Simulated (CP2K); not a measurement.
# A workflow on C4H9ClO (SMILES CCOCCCl)

We compute a geometry optimisation (AM1), then a short trajectory (AM1) of C4H9ClO. 

The results are computed with CP2K 2026.2.

**Measured values to compare with.**

CRC Handbook of Chemistry and Physics quotes, for the gas at 298.15 K: heat of formation -72 kcal/mol.

The runs below try to reproduce these values; the comparison stands at the end.

## 1. The molecule

C4H9ClO has 15 atoms, charge 0, and is taken as a singlet. As SMILES, `CCOCCCl`. The coordinates come from a GFN2-xTB relaxation. The run starts from this shape.

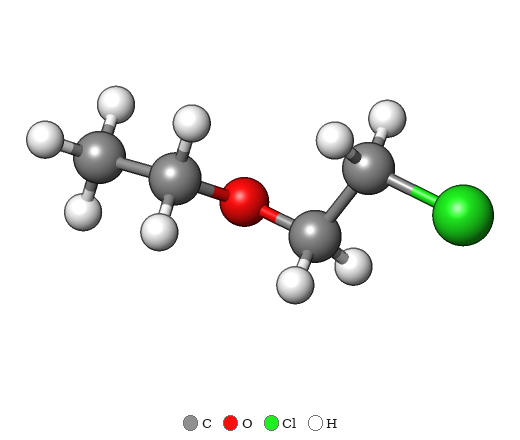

Viewed from a chosen angle; carbon grey, oxygen red, chlorine green, hydrogen white.

## 2. A structure relaxation at AM1 (run 1)

File calc.inp:

```
&GLOBAL
    PROJECT calc
    RUN_TYPE GEO_OPT
    PRINT_LEVEL LOW
&END

&FORCE_EVAL
    METHOD QS
    &DFT
        CHARGE 0
        MULTIPLICITY 1
        &QS
            METHOD AM1
            EPS_DEFAULT 1.0E-10
            &SE
                &COULOMB
                    CUTOFF [angstrom] 50
                    RC_RANGE [angstrom] 0
                &END
                &EXCHANGE
                    CUTOFF [angstrom] 50
                    RC_RANGE [angstrom] 0
                &END
            &END
        &END
        &POISSON
            PERIODIC NONE
            POISSON_SOLVER ANALYTIC
        &END
        &SCF
            SCF_GUESS ATOMIC
            EPS_SCF 1.0E-06
            MAX_SCF 150
            ADDED_MOS 8
            &DIAGONALIZATION
                ALGORITHM STANDARD
            &END
            &MIXING
                METHOD DIRECT_P_MIXING
                ALPHA 0.4
            &END
        &END
        &PRINT
            &MOMENTS
                PERIODIC F
                REFERENCE COM
                MAX_MOMENT 1
            &END
            &MULLIKEN OFF
            &END
            &HIRSHFELD OFF
            &END
        &END
    &END
    &SUBSYS
        &CELL
            ABC [angstrom] 11.3 14.5 10.8
            PERIODIC NONE
        &END
        &COORD
            UNIT bohr
            C      0.8779290    -4.4741534    -0.2375575
            C      1.1437756    -1.6395075     0.1510458
            O     -0.8869430    -0.4336921    -1.1060189
            C     -0.7143921     2.2036852    -1.2717101
            C     -1.3652137     3.5208999     1.2207253
            Cl    -1.4635551     6.8446069     0.7524700
            H     -0.9107346    -5.1161311     0.5387231
            H      0.9118873    -4.9103588    -2.2434451
            H      2.4163739    -5.4593999     0.6983861
            H      1.1142014    -1.1978029     2.1813109
            H      2.9495034    -0.9665382    -0.6330394
            H      1.1828174     2.7860610    -1.8926552
            H     -2.0860498     2.7596238    -2.7139113
            H      0.0517029     3.1595465     2.6711846
            H     -3.2213027     2.9231418     1.8844727
        &END
        &TOPOLOGY
            &CENTER_COORDINATES
            &END
        &END
    &END
&END

&MOTION
    &GEO_OPT
        OPTIMIZER LBFGS
        MAX_ITER 100
        MAX_FORCE 4.5E-04
        RMS_FORCE 3.0E-04
    &END
    &PRINT
        &TRAJECTORY
            &EACH
                GEO_OPT 1
            &END
        &END
        &FORCES ON
            &EACH
                GEO_OPT 1
            &END
        &END
        &RESTART OFF
        &END
        &RESTART_HISTORY OFF
        &END
    &END
&END
```

Started as:

```
OMP_NUM_THREADS=1 cp2k.psmp calc.inp > calc.out
```

Standard output, cut to the lines that bear on the results:

```text
CP2K| version string:                                       CP2K version 2026.2
[...]
 GLOBAL| Method name                                                        CP2K
[...]
 GLOBAL| Run type                                                        GEO_OPT
[...]
                             - Atoms:                                         15
[...]
                             - Spherical basis functions:                     33
[...]
 Number of electrons:                                                         38
[...]
     1 P_Mix/Diag. 0.40E+00    0.0     0.83647010       -39.1726625655 -3.92E+01
[...]
  *** SCF run converged in    17 steps ***
[...]
 ENERGY| Total FORCE_EVAL ( QS ) energy [hartree]            -48.911573044075624
[...]
 OPT| Step number                                                              1
[...]
 OPT| Total energy [hartree]                                      -48.9159137082
[...]
 OPT| Step number                                                             13
[...]
 OPT| Total energy [hartree]                                      -48.9171935675
[...]
 OPT| Step number                                                             14
[...]
 OPT| Total energy [hartree]                                      -48.9171954382
[...]
 ***                    GEOMETRY OPTIMIZATION COMPLETED                      ***
[...]
     8 DIIS/Diag.  0.26E-06    0.0     0.00000059       -48.9171954382 -3.99E-12
  *** SCF run converged in     8 steps ***
  Core-core repulsion energy [eV]:                           3354.77756092693289
  Core Hamiltonian energy [eV]:                             -2108.31085071545840
  Two-electron integral energy [eV]:                        -5155.14258493222042
  Electronic energy [eV]:                                   -4685.88214318156861
  Total energy [eV]:                                        -1331.10458225463549
  Atomic reference energy [eV]:                              1327.94498992806894
  Heat of formation [kcal/mol]:                               -72.86193574892567
[...]
 SE_DIPOLE| Moment [Debye]         -1.23030136       1.05207355      -0.51189796
 SE_DIPOLE| Derivative [a.u.]       0.00000000       0.00000000       0.00000000
 ENERGY| Total FORCE_EVAL ( QS ) energy [hartree]            -48.917195438184962
[...]
```

It took 1.1 s on 1 thread of Arm Neoverse N1, shared host; peak memory 0.14 GiB.

Steps, from the record of the run:

```csv
step,energy from the first frame kept (eV),largest force (eV/Å)
1,0.0000,0.6453
2,-0.0201,0.2907
3,-0.0281,0.1757
4,-0.0298,0.2120
5,-0.0310,0.0869
6,-0.0316,0.0701
7,-0.0326,0.1022
8,-0.0330,0.1853
9,-0.0339,0.0645
10,-0.0341,0.0383
11,-0.0344,0.0394
12,-0.0346,0.1126
13,-0.0348,0.0315
14,-0.0349,0.0157
15,-0.0349,0.0157
```

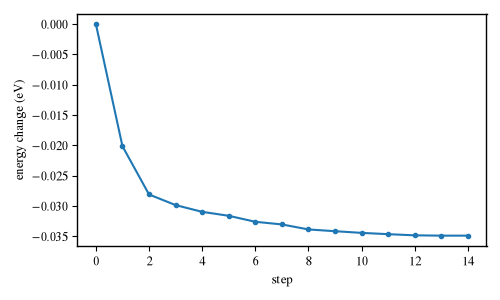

Energy along the run.

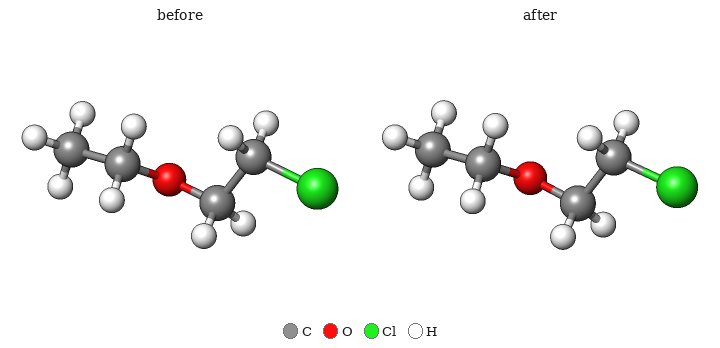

Before and after, at one scale.

After the run. Bond lengths: C1–C2 1.511 Å, C2–O3 1.428 Å, O3–C4 1.419 Å, C4–C5 1.519 Å, C5–Cl6 1.752 Å, C1–H7 1.116 Å, C1–H8 1.116 Å, C1–H9 1.116 Å, C2–H10 1.122 Å, C2–H11 1.123 Å, C4–H12 1.122 Å, C4–H13 1.125 Å, C5–H14 1.116 Å, C5–H15 1.116 Å. Some angles: C1–C2–O3 106.7°, C2–O3–C4 113.9°, O3–C4–C5 110.8°, C4–C5–Cl6 110.8°, C1–C2–H10 111.2°, C1–C2–H11 110.9°, O3–C2–H10 109.1°, O3–C2–H11 110.0°, C2–C1–H7 110.5°, C2–C1–H8 110.3°.

## 3. A short trajectory at AM1 (NVE dynamics) (run 2)

File run.py:

```python
import numpy as np
from ase import Atoms
from ase.calculators.cp2k import CP2K
from ase import units
from ase.md.verlet import VelocityVerlet
from ase.md.velocitydistribution import MaxwellBoltzmannDistribution, Stationary, ZeroRotation

atoms = Atoms(['C', 'C', 'O', 'C', 'C', 'Cl', 'H', 'H', 'H', 'H', 'H', 'H', 'H', 'H', 'H'],
              positions=[(6.178573, 4.535303, 5.286827),
                         (6.333555, 6.023137, 5.501381),
                         (5.226039, 6.648690, 4.851997),
                         (5.350109, 8.057086, 4.732923),
                         (5.004228, 8.741563, 6.043570),
                         (4.947188, 10.480608, 5.841937),
                         (5.206605, 4.179692, 5.704198),
                         (6.197853, 4.297809, 4.196447),
                         (7.015849, 4.000165, 5.793980),
                         (6.312475, 6.280578, 6.593580),
                         (7.297123, 6.393412, 5.060163),
                         (6.381661, 8.343077, 4.397237),
                         (4.605986, 8.325757, 3.933326),
                         (5.771061, 8.529315, 6.825471),
                         (4.000421, 8.416149, 6.406529)])
atoms.set_cell([11.3, 14.5, 10.9])
atoms.center()
cp2k_input = """
&FORCE_EVAL
  METHOD Quickstep
  &DFT
    CHARGE 0
    MULTIPLICITY 1
    &QS
      METHOD AM1
      EPS_DEFAULT 1.0E-10
      &SE
        &COULOMB
          CUTOFF [angstrom] 50
          RC_RANGE [angstrom] 0
        &END COULOMB
        &EXCHANGE
          CUTOFF [angstrom] 50
          RC_RANGE [angstrom] 0
        &END EXCHANGE
      &END SE
    &END QS
    &POISSON
      PERIODIC NONE
      POISSON_SOLVER ANALYTIC
    &END POISSON
    ! SCF settings
    &SCF
      SCF_GUESS ATOMIC
      EPS_SCF 1.0E-06
      MAX_SCF 150
      ADDED_MOS 8
      &DIAGONALIZATION
        ALGORITHM STANDARD
      &END DIAGONALIZATION
      &MIXING
        METHOD DIRECT_P_MIXING
        ALPHA 0.4
      &END MIXING
    &END SCF
    ! extra output
    &PRINT
      &MOMENTS
        PERIODIC F
        REFERENCE COM
        MAX_MOMENT 1
      &END MOMENTS
      &MULLIKEN OFF
      &END MULLIKEN
      &HIRSHFELD OFF
      &END HIRSHFELD
    &END PRINT
  &END DFT
  ! atoms, cell and kinds
  &SUBSYS
  &END SUBSYS
&END FORCE_EVAL
"""
calculator = CP2K(command="cp2k.psmp -s", label="job", inp=cp2k_input, basis_set=None, basis_set_file=None, potential_file=None, pseudo_potential=None, xc=None, cutoff=None, max_scf=None, charge=None, uks=False,
            force_eval_method=None, print_level="LOW", poisson_solver=None, stress_tensor=False)
atoms.calc = calculator
MaxwellBoltzmannDistribution(atoms, temperature_K=100, rng=np.random.default_rng(3150))
Stationary(atoms)
ZeroRotation(atoms)
dyn = VelocityVerlet(atoms, timestep=0.25 * units.fs, trajectory="md.traj")
def report():
    print(f"{dyn.nsteps:4d} {atoms.get_potential_energy():16.6f} {atoms.get_kinetic_energy():10.6f} {atoms.get_temperature():8.1f}")
dyn.attach(report)
print("step   Epot/eV   Ekin/eV   T/K")
dyn.run(30)
```

Started as:

```
OMP_NUM_THREADS=1 python run.py
```

Standard output:

```text
run.py:85: DeprecationWarning: Use thermalize_momenta
  MaxwellBoltzmannDistribution(atoms, temperature_K=100, rng=np.random.default_rng(3150))
step   Epot/eV   Ekin/eV   T/K
   0     -1331.104582   0.152437     78.6
   1     -1331.103515   0.151376     78.1
   2     -1331.100246   0.148122     76.4
   3     -1331.095002   0.142900     73.7
   4     -1331.088124   0.136048     70.2
   5     -1331.080035   0.127989     66.0
   6     -1331.071210   0.119195     61.5
   7     -1331.062138   0.110154     56.8
   8     -1331.053293   0.101335     52.3
   9     -1331.045095   0.093159     48.0
  10     -1331.037891   0.085970     44.3
  11     -1331.031929   0.080017     41.3
  12     -1331.027352   0.075441     38.9
  13     -1331.024185   0.072270     37.3
  14     -1331.022348   0.070421     36.3
  15     -1331.021658   0.069715     36.0
  16     -1331.021852   0.069888     36.0
  17     -1331.022605   0.070619     36.4
  18     -1331.023562   0.071553     36.9
  19     -1331.024364   0.072334     37.3
  20     -1331.024678   0.072630     37.5
  21     -1331.024229   0.072168     37.2
  22     -1331.022819   0.070752     36.5
  23     -1331.020356   0.068290     35.2
  24     -1331.016861   0.064803     33.4
  25     -1331.012475   0.060433     31.2
  26     -1331.007454   0.055434     28.6
  27     -1331.002155   0.050161     25.9
  28     -1330.997003   0.045039     23.2
  29     -1330.992465   0.040529     20.9
  30     -1330.989002   0.037092     19.1
```

job.out, cut to the lines that bear on the results:

```text
CP2K| version string:                                       CP2K version 2026.2
[...]
 GLOBAL| Method name                                                        CP2K
[...]
 GLOBAL| Run type                                                   ENERGY_FORCE
[...]
 *** WARNING in qs_kind_types.F:2264 :: Information provided in the input ***
 *** file regarding BASIS for KIND <C> will be ignored!                   ***
 *** WARNING in qs_kind_types.F:2264 :: Information provided in the input ***
 *** file regarding BASIS for KIND <O> will be ignored!                   ***
 *** WARNING in qs_kind_types.F:2264 :: Information provided in the input ***
 *** file regarding BASIS for KIND <Cl> will be ignored!                  ***
 *** WARNING in qs_kind_types.F:2264 :: Information provided in the input ***
 *** file regarding BASIS for KIND <H> will be ignored!                   ***
[...]
                             - Atoms:                                         15
[...]
                             - Spherical basis functions:                     33
[...]
 Number of electrons:                                                         38
[...]
     1 P_Mix/Diag. 0.40E+00    0.0     0.83622824       -39.2774929564 -3.93E+01
[...]
  *** SCF run converged in    18 steps ***
[...]
 ENERGY| Total FORCE_EVAL ( QS ) energy [hartree]            -48.917195437877609
[...]
  *** SCF run converged in     9 steps ***
  Core-core repulsion energy [eV]:                           3351.99431850787687
  Core Hamiltonian energy [eV]:                             -2108.11220915245440
  Two-electron integral energy [eV]:                        -5149.85440963849851
  Electronic energy [eV]:                                   -4683.03941397170456
  Total energy [eV]:                                        -1331.04509546382701
  Atomic reference energy [eV]:                              1327.94498992806894
  Heat of formation [kcal/mol]:                               -71.49013765543340
[...]
 SE_DIPOLE| Moment [Debye]         -1.24191619       1.05101820      -0.54693423
 SE_DIPOLE| Derivative [a.u.]       0.00000000       0.00000000       0.00000000
 ENERGY| Total FORCE_EVAL ( QS ) energy [hartree]            -48.915009338752654
[...]
     3 DIIS/Diag.  0.44E-04    0.0
```

Wall time 2.8 s (1 thread of Arm Neoverse N1, shared host); peak memory 0.14 GiB.

Step by step:

```csv
step,potential energy change (eV),largest force (eV/Å),temperature (K)
0,0.0000,0.0157,79
2,0.0043,0.3632,76
4,0.0165,0.6889,70
6,0.0334,0.9575,61
8,0.0513,1.1582,52
10,0.0667,1.2848,44
12,0.0772,1.3354,39
14,0.0822,1.3115,36
16,0.0827,1.2175,36
18,0.0810,1.1042,37
20,0.0799,1.1373,37
22,0.0818,1.1524,36
24,0.0877,1.1513,33
26,0.0971,1.1359,29
28,0.1076,1.1079,23
30,0.1156,1.0906,19
```

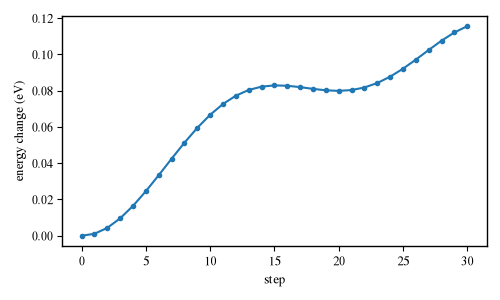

Energy along the run.

## 4. Results

| quantity | value |
| --- | --- |
| run 1, AM1: total energy at the end | -48.91720 Eh |
| run 1, AM1: dipole moment | 1.70 D |
| run 1, AM1: heat of formation | -72.9 kcal/mol |
| run 2, AM1: potential energy of the last frame | -48.91295 Eh |

**Reading.** The optimisation (run 1, AM1) took 14 steps. At AM1: The measured heat of formation at 298 K is -72.0 kcal/mol (CRC Handbook of Chemistry and Physics); the method is off by -0.8 kcal/mol.
